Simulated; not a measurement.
# C_N in Si₃N₄: formation energy and charge states

C on an N site (C_N) in Si₃N₄ (P6₃/m), in a supercell of 126 atoms. The energies are PBEsol results of an electronic-structure code. Formation energies are given with chemical potentials of the pure elements. For N that is the N-rich limit. Other conditions shift all charge states alike, by an amount that depends on the compounds of C too. The solid line is the lowest formation energy, dotted lines continue each charge state, and the slope is the charge.

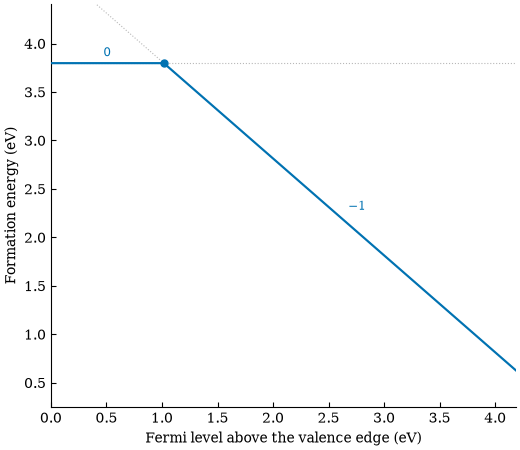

As the Fermi level rises through the gap, the lowest state goes 0 → −1. The transition level is ε(0/−1) = 1.02 eV above the valence edge.

Charge states from +1 to −1 were run. In charge state +1 carriers would sit in a band of the host, so it is left out. Charged states carry corrections for the periodic images and the potential's zero, of up to 0.20 eV. The gap of 4.19 eV is that of PBEsol, which is as a rule too small; with a hybrid functional levels can move by an eV or more too. The chemical potential of C is that of the pure element; where a compound with the host's elements holds it more firmly, the true limit is lower, which raises all these energies alike and leaves the levels alone.

Values given without a source come from calculations.

Wall times in the study that this comes from, which may hold more runs than are used here, all on 8 threads of Arm Neoverse V2, shared host:

| run | level | formula | atoms | charge | k-mesh | cutoff | runs | wall time |
| --- | --- | --- | --- | --- | --- | --- | --- | --- |
| relaxation of atoms | PBEsol | Si54CN71 | 126 | -1 | 1×1×1 | 420 eV | 1 | 1.8 min |
| relaxation of atoms | PBEsol, spin-polarised | Si54CN71 | 126 | 0 | 1×1×1 | 420 eV | 1 | 3.4 min |
| relaxation of atoms | PBEsol | Si54CN71 | 126 | +1 | 1×1×1 | 420 eV | 1 | 1.9 min |
| relaxation of atoms | PBEsol, spin-polarised | Si54CN71 | 126 | +1 | 1×1×1 | 420 eV | 1 | 3.6 min |
| relaxation of atoms | PBEsol | Si3N4 | 42 | 0 | 1×1×3 | 420 eV | 1 | 7.3 s |
| SCF and bands | PBEsol | Si3N4 | 14 | 0 | 4×4×9 | 420 eV | 2 | 7.3 to 7.8 s each |
| SCF, from a saved state | PBEsol | Si54CN71 | 126 | -1 | 2×2×2 | 420 eV | 1 | 1.9 min |
| SCF, from a saved state | PBEsol, spin-polarised | Si54CN71 | 126 | 0 | 2×2×2 | 420 eV | 3 | 4.4 to 5.1 min each |
| SCF and fields at the nuclei, from a saved state | PBEsol, spin-polarised | Si54CN71 | 126 | 0 | 2×2×2 | 420 eV | 1 | 5.1 min |
| SCF, from a saved state | PBEsol | Si54CN71 | 126 | +1 | 2×2×2 | 420 eV | 1 | 2.3 min |
| SCF and fields at the nuclei, from a saved state | PBEsol, spin-polarised | Si54CN71 | 126 | +1 | 2×2×2 | 420 eV | 1 | 5.4 min |
| SCF | PBEsol | Si3N4 | 42 | 0 | 2×2×6 | 420 eV | 1 | 11 s |
| place-levels (post-processing) | PBEsol | Si54CN71 | 126 | 0 | – | – | 1 | 0.62 s |

Each time is that of one step. Some steps read the files of earlier runs, which need not all be listed here.
